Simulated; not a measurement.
BaThO3 (Pm-3m), computed twice by G0W0.

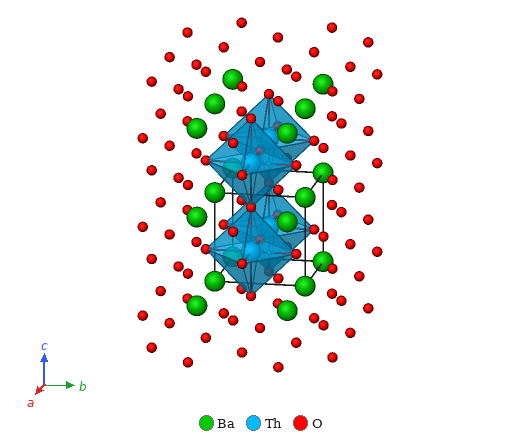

The structure (barium green, thorium blue, oxygen red). 2×1×2 cells are drawn. Some periodic images of atoms are drawn too.

The database entry behind the starting cell is an old determination (1934), so it need not match the best structure at ambient conditions.

Symmetry: Pm-3m, No. 221, cubic system. Conventional cell: a = 4.480 Å, b = 4.480 Å, c = 4.480 Å, α = 90.00°, β = 90.00°, γ = 90.00°. Ba has 12 O at 3.17 Å nearest. Nearest to Th lie 6 O at 2.24 Å. Nearest to O lie 2 Th at 2.24 Å and 4 Ba at 3.17 Å. Farther neighbours and most contacts between anions are not listed.

```
Ba Th O
1.0
     4.48000    0.00000    0.00000
     0.00000    4.48000    0.00000
     0.00000    0.00000    4.48000
Ba Th O
1 1 3
Direct
  0.00000 0.00000 0.00000
  0.50000 0.50000 0.50000
  0.50000 0.50000 0.00000
  0.00000 0.50000 0.50000
  0.50000 0.00000 0.50000
```

The cell and positions come from the Crystallography Open Database and are kept as given unless a step says otherwise. Spin-orbit coupling is left out unless a run names it.

The first (start LDA, 6×6×6 mesh, 621 empty bands, screening to 210 eV, hard PAW files; 1 × NVIDIA GB200 (shared by 2 runs) with 16 threads of Arm Neoverse V2, shared host) gave, on its mesh: starting gap 2.86 eV, G0W0 gap 4.35 eV, RPA ε∞ (mean) 4.24, 26 s.

The second gave: starting gap 2.86 eV, G0W0 gap 4.63 eV, RPA ε∞ (mean) 4.23, 5.3 min.

**Question.** What was changed in the input? Choose among start, files, mesh, bands and cutoff, frequency model or another key.

Changed: empty bands from 621 to 2147 and screening cutoff (eV) from 210.0 to 480. The starting gap stayed, which rules out the functional and points to the GW step. Other changes could give like numbers; this is the one that was made.

Limits: not at the basis limit; f levels unsure; no spin-orbit coupling.

[Paths, hosts, dates, memory and timing lines, banners, echoed tables and standing remarks are left out of the program output.]

[Logs are printed without paths, hosts, clocks, repeated set-up lines and the standing remarks that a program may print on its own settings, such as how far it seeks lower states.]

[Runs of the session that timed out or met a known fault of the program may be left out.]

[Cells called generated may have been cut or substituted from an entry of the Crystallography Open Database or the Materials Project.]

[Hosts, paths, dates, database ids (printed as entryN), source tags and the programs' standing remarks are cut or masked in the printed files.]
